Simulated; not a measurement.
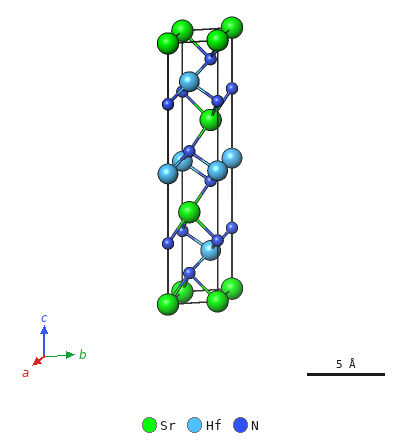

Figure 1. The input geometry (ball-and-stick view of the cell 3 times as large as that of the calculation, set on its symmetry axes, seen slightly off an axis). An atom can appear more than once, as a periodic image. Near neighbours in the periodic cell (some may lie outside the picture): Sr has 6 N at 2.60 Å; Hf has 6 N at 2.24 Å; N has 3 Hf at 2.24 Å and 3 Sr at 2.60 Å.

## SrHfN$_{2}$: single-point calculation

The run: single-point calculation of SrHfN$_{2}$ (4 atoms in the cell). Method and program: DFT, PBEsol, PAW with the program's default frozen-core files, scalar-relativistic; levels and slopes on a fine mesh, independent-particle optical spectra, no spin polarisation.

The structure derives from a Materials Project entry. It belongs to a series of runs on one base structure; here: PAW files in place of LAPW.

**Input**
```yaml
crystal:
  lattice:
    - [1.65980443912, 0.95828853973, 5.86137719549]
    - [-1.65980443912, 0.95828853973, 5.86137719549]
    - [0.0, -1.91657707945, 5.86137719549]
  atoms:
    - { symbol: Sr, position: [0.0, 0.0, 0.0] }
    - { symbol: Hf, position: [0.5, 0.5, 0.5] }
    - { symbol: "N", position: [0.233133091913, 0.233133091913, 0.233133091913] }
    - { symbol: "N", position: [0.766866908087, 0.766866908087, 0.766866908087] }
kpoints:
  mp_grid: { grid: [12, 12, 12] }
scf:
  occupations: { method: fixed }
hamiltonian:
  xc: pbesol
  pseudopotentials: { kind: paw }
output:
  forces: true
  stress: true
  eigenvalues: true
  eigenstates:
    nscf_kmesh: { grid: [12, 12, 12] }
    de_dk: true
    e_range: [-9, 10.16992817048]
  optics:
    e_range: [0, 30]
    de: 0.2
    sigma: 0.1
    bands: { spectra_wanted_up_to: 30 }
    nscf_kmesh: { grid: [12, 12, 12] }
checkpoint:
  write: ck
  write_wavefunctions: false
```

Run on 2 threads of Intel Xeon (Granite Rapids), 32 GiB of memory available, shared host.

Command:
```bash
dft run input.yaml --threads 2 --pin off --max-ram 6144MiB --backend cpu --events-out ev --progress --plain --runs-dir out
```

**The program's output**
```
basis.fft_grid_basis auto: the FFT boxes are laid along the combinations [[1, 0, -1], [0, 1, -1], [0, 0, 1]] of the cell's own vectors, 3.320, 3.320 and 6.167 Å long. The dense box has 24×24×45 points. Along the cell's own vectors, as sized, it would have 45×45×45, 3.52 times as many. Of the 12 symmetry operations that the crystal satisfies within crystal.symmetry.tolerance (time reversal apart; of a slab, those that keep its plane) the dense box along the cell's own vectors carries 12, and the one as laid loses 8 of those. basis.fft_grid_basis: typed keeps the cell's own vectors: state it where this run's energies or levels are differenced outside the engine with another run's, or held beside a run that keeps those vectors.
Engine: dft, x86_64-unknown-linux-gnu
Pseudopotentials: kind: paw
Pseudopotential: Sr, paw, valence charge 10, recommended cutoff 420 eV (normal), Sr.paw
Pseudopotential: Hf, paw, valence charge 26, recommended cutoff 420 eV (normal), Hf.paw
Pseudopotential: N, paw, valence charge 5, recommended cutoff 420 eV (normal), N.paw
Functional definition: PBEsol
  exchange = pbesol_x
  correlation = pbesol_c
Crystal: 4 atoms, lattice volume = 55.938 Å³
Basis set: ecut = 420 eV, 1093 PW (Γ), FFT grids on a1−a3, a2−a3, a3, exchange–correlation on 48×48×90 points (8 copies of the dense FFT grid, shifted against one another)
Bands: 28, of which v1, the nominal top of the filled ones, is band 23 counted from 1 (22 counted from 0)
Symmetry: 12 space group operations
Space group: R-3m (ITA 166), of the structure as read, at distance tolerance 3.8e-5 Å
k-points: 189 of 1728
Non-local potential: Sr, projectors of the file, l = 0: 3, l = 1: 2, l = 2: 2
Non-local potential: Hf, projectors of the file, l = 0: 3, l = 1: 2, l = 2: 2, l = 3: 3
Non-local potential: N, projectors of the file, l = 0: 2, l = 1: 2, l = 2: 1
PAW form: soft (Blöchl's): semilocal exchange-correlation on the pseudo side does not see the compensation charge
PAW frozen core: Sr, regenerated for the run's functional, and the local potential with it (the file was generated under x = pbe(κ = 0.804, μ = 0.2195149727645171), c = pbe(β = 0.06672455060314922))
PAW frozen core: Hf, regenerated for the run's functional, and the local potential with it (the file was generated under x = pbe(κ = 0.804, μ = 0.2195149727645171), c = pbe(β = 0.06672455060314922))
PAW frozen core: N, regenerated for the run's functional, and the local potential with it (the file was generated under x = pbe(κ = 0.804, μ = 0.2195149727645171), c = pbe(β = 0.06672455060314922))
PAW one-centre angular grid: Sr, 110 points (default); XC on 64 Gauss nodes
PAW one-centre angular grid: Hf, 590 points (default); XC on 64 Gauss nodes
PAW one-centre angular grid: N, 110 points (default); XC on 64 Gauss nodes
Initial density: superposition of atomic densities (neutral atoms: chi_scale 0, normalization atom), corrected by the library's trained network
Initial wavefunctions: pseudopotential atomic-orbital guess
Functional: x = pbesol(κ = 0.804, μ = 0.12345679012345678), c = pbesol(β = 0.046)
SCF iter   1: F=—  HF=-19853.187401 eV  |F-HF|=—  |Δ(HF+E_count)|=         —  Δρ=1.40e-2  dr2=1.32e-1  ethr=1.77e-3  ⟨swp⟩=5.0  Hψ=21312  notcnv=0  defer=476
preconditioner: auto → Resta (q_TF=auto, 2.641 Å⁻¹)  ε∞=4.9  [insulator: Δε(μ)=0.074 eV  Ē_g=16.358 eV  n_scr=22 (ndim 8)  ℏωp=32.2 eV  f_vac=0.000  ε∞_Penn≈4.9]
SCF iter   2: F=—  HF=-19853.159983 eV  |F-HF|=—  |Δ(HF+E_count)|=   2.74e-2  Δρ=3.16e-3  dr2=5.68e-3  ethr=2.88e-4  ⟨swp⟩=2.2  Hψ=9296  notcnv=0  defer=556
SCF iter   3: F=—  HF=-19853.158973 eV  |F-HF|=—  |Δ(HF+E_count)|=   1.01e-3  Δρ=1.24e-3  dr2=1.13e-3  ethr=1.23e-5  ⟨swp⟩=2.0  Hψ=8328  notcnv=0  defer=559
SCF iter   4: F=—  HF=-19853.158842 eV  |F-HF|=—  |Δ(HF+E_count)|=   1.31e-4  Δρ=4.14e-4  dr2=9.62e-5  ethr=2.45e-6  ⟨swp⟩=2.0  Hψ=7804  notcnv=0  defer=555
SCF iter   5: F=—  HF=-19853.158771 eV  |F-HF|=—  |Δ(HF+E_count)|=   7.12e-5  Δρ=1.69e-4  dr2=1.36e-5  ethr=2.09e-7  ⟨swp⟩=2.0  Hψ=9450  notcnv=0  defer=418
SCF iter   6: F=—  HF=-19853.158772 eV  |F-HF|=—  |Δ(HF+E_count)|=   1.57e-6  Δρ=5.00e-5  dr2=3.44e-6  ethr=2.97e-8  ⟨swp⟩=2.0  Hψ=6247  notcnv=0  defer=239
SCF iter   7: F=—  HF=-19853.158772 eV  |F-HF|=—  |Δ(HF+E_count)|=   1.52e-7  Δρ=1.37e-5  dr2=1.41e-7  ethr=7.48e-9  ⟨swp⟩=2.1  Hψ=6390  notcnv=0  defer=206
SCF iter   8: F=—  HF=-19853.158772 eV  |F-HF|=—  |Δ(HF+E_count)|=   3.09e-8  Δρ=2.58e-6  dr2=3.63e-9  ethr=3.07e-10  ⟨swp⟩=2.0  Hψ=9255  notcnv=0  defer=206
SCF iter   9: F=—  HF=-19853.158772 eV  |F-HF|=—  |Δ(HF+E_count)|=  8.04e-10  Δρ=7.99e-7  dr2=6.02e-10  ethr=7.90e-12  ⟨swp⟩=2.7  Hψ=9652  notcnv=0  defer=206
SCF iter  10: F=—  HF=-19853.158772 eV  |F-HF|=—  |Δ(HF+E_count)|=  1.06e-10  Δρ=2.23e-7  dr2=3.63e-11  ethr=1.31e-12  ⟨swp⟩=2.0  Hψ=6211  notcnv=0  defer=206
SCF iter  11: F=-19853.158772 eV  HF=-19853.158772 eV  |F-HF|=7.28e-12  |Δ(HF+E_count)|=  7.28e-12  Δρ=2.59e-8  dr2=2.90e-13  ethr=1.00e-12  ⟨swp⟩=13.4  Hψ=34444  notcnv=0
SCF 1 converged in 11 iterations: F = -19853.158772 eV  dr2 = 2.90e-13
  greatest PAW one-centre occupation: 0.998 electrons in one spin orbital (limit 2), on the Hf atom at site 1 (counted from 0), in its partial waves of l = 0
```

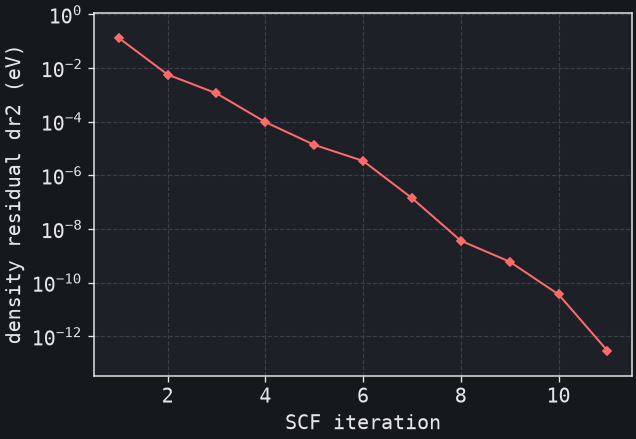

Figure 2. Convergence of the self-consistent field: density residual dr2 against the SCF iteration. The residual falls at every step.

```
NSCF: frozen V_eff on 189 k-points
Optics k sum: 0 of 189 k-points
Optics k sum: 10 of 189 k-points
Optics k sum: 19 of 189 k-points
Optics k sum: 29 of 189 k-points
Optics k sum: 38 of 189 k-points
Optics k sum: 48 of 189 k-points
Optics k sum: 57 of 189 k-points
Optics k sum: 67 of 189 k-points
Optics k sum: 76 of 189 k-points
Optics k sum: 86 of 189 k-points
Optics k sum: 95 of 189 k-points
Optics k sum: 104 of 189 k-points
Optics k sum: 114 of 189 k-points
Optics k sum: 123 of 189 k-points
Optics k sum: 133 of 189 k-points
Optics k sum: 142 of 189 k-points
Optics k sum: 152 of 189 k-points
Optics k sum: 161 of 189 k-points
Optics k sum: 171 of 189 k-points
Optics k sum: 180 of 189 k-points
Optics k sum: 189 of 189 k-points
Optics k sum: 0 of 189 k-points
Optics k sum: 10 of 189 k-points
Optics k sum: 19 of 189 k-points
Optics k sum: 29 of 189 k-points
Optics k sum: 38 of 189 k-points
Optics k sum: 48 of 189 k-points
Optics k sum: 57 of 189 k-points
Optics k sum: 67 of 189 k-points
Optics k sum: 76 of 189 k-points
Optics k sum: 86 of 189 k-points
Optics k sum: 95 of 189 k-points
Optics k sum: 104 of 189 k-points
Optics k sum: 114 of 189 k-points
Optics k sum: 123 of 189 k-points
Optics k sum: 133 of 189 k-points
Optics k sum: 142 of 189 k-points
Optics k sum: 152 of 189 k-points
Optics k sum: 161 of 189 k-points
Optics k sum: 171 of 189 k-points
Optics k sum: 180 of 189 k-points
Optics k sum: 189 of 189 k-points
NSCF: frozen V_eff on 1 k-points
NSCF: frozen V_eff on 1 k-points
NSCF: frozen V_eff on 1 k-points
NSCF: frozen V_eff on 189 k-points
output.optics: what the bands over the 73 summed would add to eps1, eps2 and the energy-loss function is held between a lower and an upper bound (6 Lanczos steps). eps1, eps2 and their loss function (loss_summed_bands) are given on every row as the summed bands alone make them. Along an axis, on a row where the two bounds hold the loss function to about 1 % of the greater of itself and 0.5 % of |1/eps|, its cell (loss_completed) is given, with the completed eps1 and eps2 that it is formed of (a cell that is left empty reads nan in the table and null in the record). The two bounds hold it so along every axis on all 151 rows up to 30.000 eV. The run works to bound the rows up to 30.000 eV and no higher ones: a peak of the loss function over that energy may be left empty with no warning. To have the run work for it, set output.optics.bands.spectra_wanted_up_to to a higher energy. perfect_screening_sum, loss_f_sum_n_eff and, beside carriers, perfect_screening_limit are those of loss_summed_bands: over the bounded function the two sums would run over rows that are not all bounded, and lack what the bands left out lay past the top of the energy grid. Bounded is said of the bands left out alone, which are those that the basis at basis.ecutwfc holds: it says nothing of that cutoff, of the k-point mesh, of what the sum inside its cells errs by (eps2_relative_error), of the factors of all_electron_strengths, nor of how far the SCF is converged. The bands left out are taken at the k-points, and what their mean over the points' cells stands off that by is in neither bound: the run's estimate of it, which the test of a row counts in, is 0.02 % of |eps| at the most among the values given; where the mean stood off by over 0.5 % the points' spread read 0.1 to 3 times that
SCF converged after 11 iterations
Free energy (F): -19853.158772 eV
Harris-Foulkes:  -19853.158772 eV  (|F-HF|=7.28e-12)
Internal energy: -19853.158772 eV  (E = F + TS)
E sigma→0 (E₀):  -19853.158772 eV
Fermi energy:    14.740630 eV
--- Per-component energies (eV) ---
  E_band       = -15.178190
  E_kinetic    = 930.426953
  E_local      = -7476.680930  (includes V_loc(G=0)·N_el)
  E_nonlocal   = -943.041606
  E_hartree    = 3357.732744
  E_xc         = -590.989576
  E_vxc        = -583.006490  (∫ρ·V_xc dr)
  E_paw        = -9695.593147  (= ΣΔE_a)
  E_vpaw       = 1341.658230  (= ΣTr[D̂ρ^β])
  E_aug_tail   = 0.000179  (compensation charges beyond the density's cutoff)
  E_ewald      = -5436.455026
  E_core_change = 1.441637  (= ΣΔE_core)
  E_smearing   = -0.000000  (= −TS)
  E_closure    = -0.000000  (closes the sum)
  Σ components = -19853.158772   (vs F -19853.158772, Δ=0.00e0)
--- Forces (eV/Å), atoms counted from 1 ---
  atom   1  Sr     0.00000000     0.00000000    -0.00000000
  atom   2  Hf    -0.00000000     0.00000000    -0.00000000
  atom   3  N      0.00000000     0.00000000     0.00085113
  atom   4  N     -0.00000000    -0.00000000    -0.00085113
  max |Σ_I F_I| component: 3.47e-18 eV/Å
--- Stress (GPa, compression-positive) ---
        0.029551       0.000000      -0.000000
        0.000000       0.029551      -0.000000
       -0.000000      -0.000000      -0.008158
  P = ⅓ Tr σ = 0.0170 GPa (0.170 kbar)
--- Band table (eV; the first three rows and the last of 189) ---
  k-point 0: bands = ["-46.2635", "-18.9776", "-15.1117", "-14.7467", "-14.7467", "-1.6170", "-0.4252", "-0.4252", "0.8460", "3.1364", "3.8017", "3.8215", "3.8215", "3.8393", "3.8393", "3.8908", "4.3181", "10.1035", "11.7386", "11.7386", "14.5497", "14.7406", "14.7406", "17.0986", "17.7650", "17.7650", "18.4329", "20.2225"]
  k-point 1: bands = ["-46.2618", "-18.9623", "-15.1044", "-14.7826", "-14.7542", "-1.5835", "-0.6039", "-0.4510", "1.0181", "3.0923", "3.8032", "3.8235", "3.8239", "3.8370", "3.8389", "3.8872", "4.2571", "10.2776", "11.7755", "11.8101", "14.1519", "14.4471", "14.5549", "17.2654", "17.7717", "18.0463", "18.7600", "19.9294"]
  k-point 2: bands = ["-46.2574", "-18.9202", "-15.0847", "-14.8790", "-14.7747", "-1.4855", "-1.0062", "-0.5205", "1.4037", "2.9639", "3.8075", "3.8291", "3.8310", "3.8339", "3.8376", "3.8778", "4.1294", "10.6916", "11.8210", "11.9969", "13.0778", "14.1677", "14.2208", "17.2371", "18.1632", "18.6915", "19.1213", "19.6451"]
  k-point 188: bands = ["-46.2635", "-18.9815", "-15.1008", "-14.7467", "-14.7467", "-1.9120", "-0.4258", "-0.4258", "2.0068", "2.3944", "3.8015", "3.8206", "3.8206", "3.8389", "3.8389", "3.8908", "4.0184", "11.2199", "11.9165", "11.9165", "12.7330", "14.2557", "14.2557", "17.7860", "18.1523", "18.1523", "18.2952", "20.4130"]
--- Fermi surface from the table of eigenstates not read: on its mesh, or on one of the eight of every second point, the electrons fill whole bands (an insulator's do; a metal wants a denser output.eigenstates.nscf_kmesh) ---
```

**Key numbers**

| quantity | value |
| --- | --- |
| outcome | converged |
| space group (tolerance 0.01 Å) | R-3m (166) |
| electrons treated | 46 |
| free energy | −19853.1588 eV |
| Fermi energy | 14.741 eV |
| gap on the k-point mesh | 0.17 eV |
| pressure | 0.02 GPa |
| largest force (length of the vector) | 0.001 eV/Å |
| wall time | 1.8 min (CPU time 2.7 min) |
| peak memory | 2.3 GiB |

**Notes**

Spin–orbit coupling is left out, which matters for Hf.
